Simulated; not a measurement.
# Which axis? Three views of CuI

CuI, tetragonal, space group P4/nmm (No. 129), with a = 3.957 Å and c = 6.181 Å. The picture shows the structure after relaxing cell and atoms with LDA.

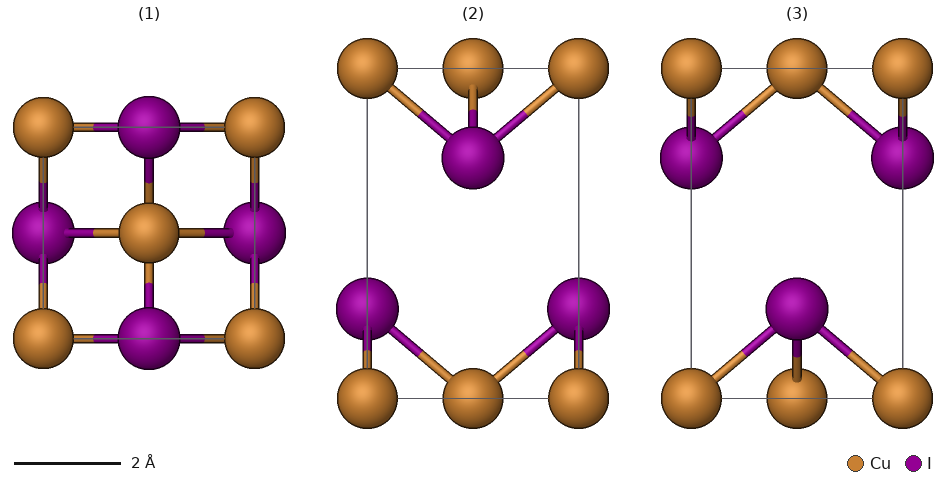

## Read from the plot

1. Which panel looks down c?

## Answers

1. Panel (1). Down c the outline of a tetragonal cell is a square, 3.96 Å on a side. The other two show rectangles of 3.96 by 6.18 Å.

Atoms that lie behind one another merge in such a view: the 14 balls drawn show at 9 places down a, 9 places down b and 9 places down c.

This is not the usual form of CuI, which has the space group F4̄3m.

The run (cell relaxation, LDA, CuI, 4 atoms, k-mesh 8×8×6, cutoff 420 eV) took 42 s on 2 threads of Arm Neoverse V2, shared host.
